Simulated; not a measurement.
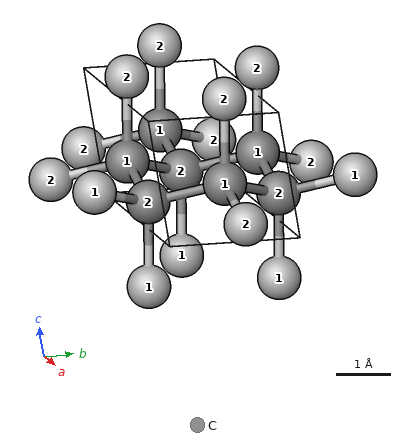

Fig. 1: The structure (ball-and-stick view of the cell 2 times as large as that of the calculation, set on its symmetry axes, seen slightly off an axis; neighbours outside the cell are drawn fainter; atoms are numbered from 1 in the order of the input). An atom can appear more than once, as a periodic image. Near neighbours in the periodic cell (some may lie outside the picture): C has 4 C at 1.48 to 1.61 Å.

# Single-point calculation of C

System: C (C2/m, 2 atoms in the cell).
Method: DFT, PBE, plane waves, PAW, no spin polarisation.

The structure derives from an entry of the Crystallography Open Database. Figures and captions count atoms from 1; the log counts them from 0 in places.

## The input
```yaml
crystal:
  lattice:
    - [0.0, 1.7834, 1.7834]
    - [1.7834, 0.0, 1.7834]
    - [1.7834, 1.7834, 0.0]
  atoms:
    - { symbol: C, position: [0.5, 0.5, 0.5317197488] }
    - { symbol: C, position: [0.75, 0.75, 0.75] }
  symmetry: { detect: false }
kpoints:
  mp_grid: { grid: [20, 20, 20] }
scf:
  occupations: { method: fermi_dirac, width: 0.08 }
hamiltonian:
  xc: pbe
  pseudopotentials: { kind: paw }
output:
  forces: true
  stress: true
  eigenvalues: true
  efg: { contact_densities: true }
  write_density: true
  write_potential: true
  elf: true
  volumetric_format: npy
basis:
  ecutwfc: "40.4 Ry"
```

Run on 1 thread of Arm Neoverse V1, 24 GiB of memory available, shared host.

Launched with:
```bash
dft run input.yaml --threads 1 --pin off --max-ram 2048MiB --backend cpu --events-out ev --progress --plain --runs-dir out
```

## The program's output
```
Engine: dft, aarch64-unknown-linux-gnu
Pseudopotentials: kind: paw
Pseudopotential: C, paw, valence charge 4, recommended cutoff 420 eV (normal), C.paw
Functional definition: PBE
  parameter kappa = 0.804
  parameter beta = 0.06672455060314922
  exchange = pbe_x(kappa = kappa, mu = beta*pi^2/3)
  correlation = pbe_c(beta = beta)
Crystal: 2 atoms, lattice volume = 11.344 Å³
Basis set: ecut = 549.6700021689576 eV, 331 PW (Γ), exchange–correlation on 40×40×40 points (8 copies of the dense FFT grid, shifted against one another)
Bands: 8, of which v1, the nominal top of the filled ones, is band 4 counted from 1 (3 counted from 0)
Symmetry: 1 space group operations
k-points: 4004 of 8000 (time reversal used)
Non-local potential: C, projectors of the file, l = 0: 2, l = 1: 2, l = 2: 1
PAW form: soft (Blöchl's): semilocal exchange-correlation on the pseudo side does not see the compensation charge
PAW one-centre angular grid: C, 110 points (default); XC on 64 Gauss nodes
Initial density: superposition of atomic densities (neutral atoms: chi_scale 0, normalization atom), corrected by the library's trained network
Initial wavefunctions: pseudopotential atomic-orbital guess
Functional: x = pbe(κ = 0.804, μ = 0.2195149727645171), c = pbe(β = 0.06672455060314922)
SCF iter   1: F=—  HF=-501.503732 eV  |F-HF|=—  |Δ(HF+E_count)|=         —  Δρ=2.02e-3  dr2=1.44e-4  ethr=1.77e-3  ⟨swp⟩=4.7  Hψ=207857  notcnv=0
preconditioner: auto → none  [insulator: Δε(μ)=2.773 eV  Ē_g=19.636 eV  σ=0.080 eV  W_gap=1.00  n_scr=0 (ndim 8)  ℏωp=31.2 eV  f_vac=0.000  D(μ)=0.00/eV (n_scr^D=0)  ε∞_Penn≈3.5]
SCF iter   2: F=—  HF=-501.503919 eV  |F-HF|=—  |Δ(HF+E_count)|=   1.87e-4  Δρ=9.92e-4  dr2=3.45e-5  ethr=1.79e-6  ⟨swp⟩=2.1  Hψ=78189  notcnv=0
SCF iter   3: F=—  HF=-501.503982 eV  |F-HF|=—  |Δ(HF+E_count)|=   6.31e-5  Δρ=1.43e-4  dr2=1.33e-6  ethr=4.31e-7  ⟨swp⟩=2.0  Hψ=48048  notcnv=0
SCF iter   4: F=—  HF=-501.503982 eV  |F-HF|=—  |Δ(HF+E_count)|=   4.85e-7  Δρ=6.01e-5  dr2=1.65e-7  ethr=1.66e-8  ⟨swp⟩=2.0  Hψ=47847  notcnv=0
iter 5 did not close the SCF: its close was put off for the readings that it lacked (scf_convergence_deferred on its scf_iter line)
SCF iter   5: F=-501.503982 eV  HF=-501.503982 eV  |F-HF|=3.96e-10  |Δ(HF+E_count)|=   8.42e-8  Δρ=2.06e-6  dr2=1.75e-10  ethr=2.06e-9  ⟨swp⟩=2.6  Hψ=47770  notcnv=0
SCF iter   6: F=-501.503982 eV  HF=-501.503982 eV  |F-HF|=3.81e-12  |Δ(HF+E_count)|=  4.30e-10  Δρ=5.74e-7  dr2=1.58e-11  ethr=2.19e-12  ⟨swp⟩=4.0  Hψ=138787  notcnv=0
SCF 1 converged in 6 iterations: F = -501.503982 eV  dr2 = 1.58e-11
  greatest PAW one-centre occupation: 0.645 electrons in one spin orbital (limit 2), on the C atom at site 1 (counted from 0), in its partial waves of l = 0
SCF converged after 6 iterations
Free energy (F): -501.503982 eV
Harris-Foulkes:  -501.503982 eV  (|F-HF|=3.81e-12)
Internal energy: -501.503982 eV  (E = F + TS)
E sigma→0 (E₀):  -501.503982 eV
Fermi energy:    15.852677 eV
--- Per-component energies (eV) ---
  E_band       = 34.620914
  E_kinetic    = 184.588780
  E_local      = -122.875600  (includes V_loc(G=0)·N_el)
  E_nonlocal   = 53.529011
  E_hartree    = 26.850223
  E_xc         = -97.417470
  E_vxc        = -120.936499  (∫ρ·V_xc dr)
  E_paw        = -198.496057  (= ΣΔE_a)
  E_vpaw       = -13.385204  (= ΣTr[D̂ρ^β])
  E_aug_tail   = 0.000006  (compensation charges beyond the density's cutoff)
  E_ewald      = -347.682875
  E_smearing   = -0.000000  (= −TS)
  E_closure    = -0.000000  (closes the sum)
  Σ components = -501.503982   (vs F -501.503982, Δ=0.00e0)
--- Forces (eV/Å), atoms counted from 1 ---
  atom   1  C     -2.08585575    -2.08585577    -0.38339312
  atom   2  C      2.08585567     2.08585572     0.38339316
  max |Σ_I F_I| component: 8.54e-8 eV/Å
--- Stress (GPa, compression-positive) ---
        3.733975       2.181498       2.394857
        2.181498       3.733974       2.394857
        2.394855       2.394855       4.520871
  P = ⅓ Tr σ = 3.9963 GPa (39.963 kbar)
--- PAW observables at the nuclei: V_zz in 10²¹ V/m², potentials from the cell's mean, atoms counted from 1 ---
  atom   1  C  V_zz =    -0.277918   η = 0.8019   by run symmetry: not_imposed
            electrostatic potential = -419.206049 V   contact ρ = 866.350511 e/Å³
  atom   2  C  V_zz =    -0.277918   η = 0.8019   by run symmetry: not_imposed
            electrostatic potential = -419.206050 V   contact ρ = 866.350511 e/Å³
--- Band table (eV; the first three rows and the last of 4004) ---
  k-point 0: bands = ["-8.1751", "12.1032", "13.3604", "14.5554", "17.8476", "18.8137", "20.0207", "26.5682"]
  k-point 1: bands = ["-8.1058", "12.0048", "13.2543", "13.8762", "18.3356", "18.9394", "20.1611", "26.6134"]
  k-point 2: bands = ["-7.8983", "11.6763", "12.5152", "12.9736", "19.1922", "19.2682", "20.5476", "26.7481"]
  k-point 4003: bands = ["-2.1900", "-0.5525", "10.2099", "11.0633", "21.1253", "22.3714", "22.7913", "29.6521"]
```

## File rho_z.tsv
```
# z_ang	rho[e/angstrom^3]
# format = dft-planar-average/11
# lattice	0.000000000	1.783400000	1.783400000
# lattice	1.783400000	0.000000000	1.783400000
# lattice	1.783400000	1.783400000	0.000000000
# sites	2
# site	6	1.839969000	1.839969000	1.783400000
# site	6	2.675100000	2.675100000	2.675100000
0.000000	4.665558e-1
0.126105	4.090425e-1
0.252211	3.755081e-1
0.378316	3.673295e-1
0.504422	3.848829e-1
0.630527	4.273867e-1
0.756633	4.931607e-1
0.882738	5.796850e-1
1.008843	6.838229e-1
1.134949	8.014834e-1
1.261054	9.242791e-1
1.387160	1.035377e0
1.513265	1.111172e0
1.639371	1.131064e0
1.765476	1.089069e0
1.891581	9.975428e-1
2.017687	8.796492e-1
2.143792	7.572764e-1
2.269898	6.439228e-1
2.396003	5.458352e-1
```

## File v_z.tsv
```
# z_ang	v_es[eV]	v_tot[eV]
# format = dft-planar-average/11
# xc	pbe
# density_cutoff_ev	2198.6800086758303
# datasets	C=:simpson_from_first_knot:soft
# lattice	0.000000000	1.783400000	1.783400000
# lattice	1.783400000	0.000000000	1.783400000
# lattice	1.783400000	1.783400000	0.000000000
# sites	2
# site	6	1.839969000	1.839969000	1.783400000
# site	6	2.675100000	2.675100000	2.675100000
0.000000	8.854976e0	-2.635489e0
0.126105	1.091209e1	6.229363e-3
0.252211	1.200476e1	1.453472e0
0.378316	1.223960e1	1.776586e0
0.504422	1.171680e1	1.065267e0
0.630527	1.026619e1	-8.292967e-1
0.756633	7.900992e0	-3.849586e0
0.882738	4.953131e0	-7.594201e0
1.008843	1.798811e0	-1.161120e1
1.134949	-1.385512e0	-1.565006e1
1.261054	-4.413910e0	-1.942076e1
1.387160	-6.841215e0	-2.238769e1
1.513265	-8.284873e0	-2.414328e1
1.639371	-8.632186e0	-2.456738e1
1.765476	-7.883191e0	-2.365417e1
1.891581	-6.053539e0	-2.142892e1
2.017687	-3.349548e0	-1.810511e1
2.143792	-2.236685e-1	-1.418265e1
2.269898	2.960078e0	-1.013117e1
2.396003	6.071957e0	-6.172704e0
```

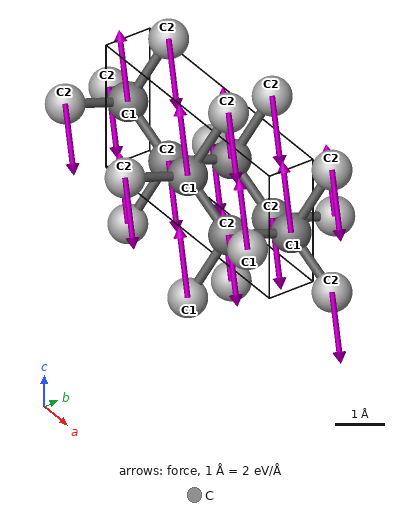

Fig. 2: Forces on the atoms as pink arrows (ball-and-stick view of the cell 2 times as large as that of the calculation, set on its symmetry axes, seen slightly off an axis; neighbours outside the cell are drawn fainter; atoms are numbered from 1 in the order of the input). The largest act on C1, C2 (2.97 eV/Å). The geometry is not a stationary point of this energy.

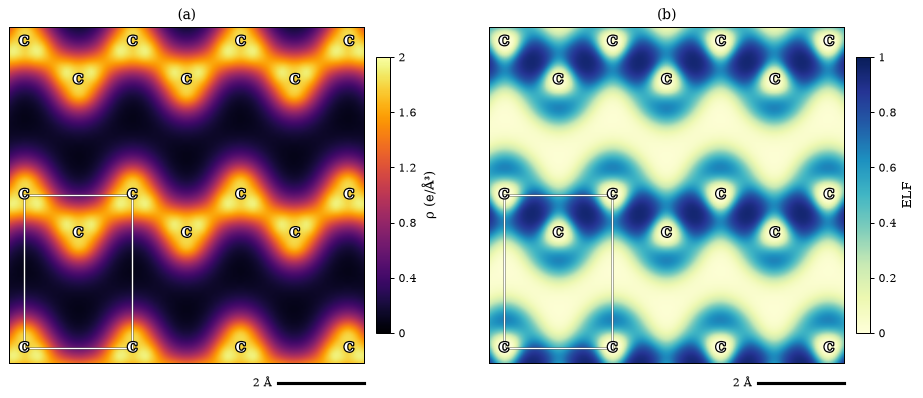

Fig. 3: (a) valence charge density (pseudo); (b) ELF on the (101̄) plane of the conventional cell. Atoms in the plane: C. C–C (1.55 Å): ρ is about 1.6 e/Å³ halfway; the ELF peaks at about 0.95 between the atoms (a covalent bond). Away from the nuclei the density in this plane falls to 0.09 e/Å³ at its lowest. The fields are those of the smooth PAW valence density.

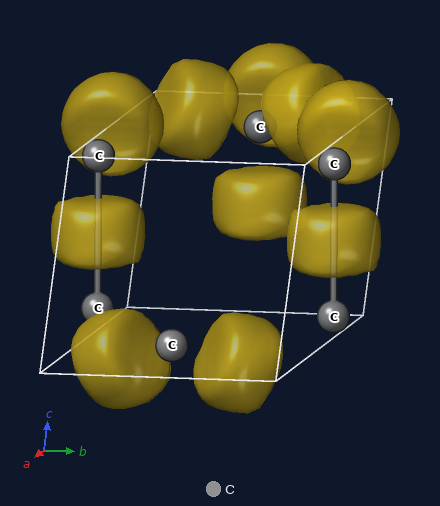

Fig. 4: Isosurface of the ELF at 0.7 (yellow), seen slightly off an axis. Core shells and regions of very low density are left out. Sticks mark near contacts. The outline is the cell set on symmetry axes.

## Results in brief

| quantity | value |
| --- | --- |
| outcome | converged |
| space group (tolerance 0.01 Å) | C2/m (12) |
| electrons treated | 8 |
| free energy | −501.5040 eV |
| Fermi energy | 15.853 eV |
| pressure | 4.00 GPa |
| largest force (length of the vector) | 2.975 eV/Å |
| wall time | 76 s |
| peak memory | 1.1 GiB |

Settings chosen away from the usual ones: crystal.symmetry = {"detect": false}, basis.ecutwfc = "40.4 Ry".
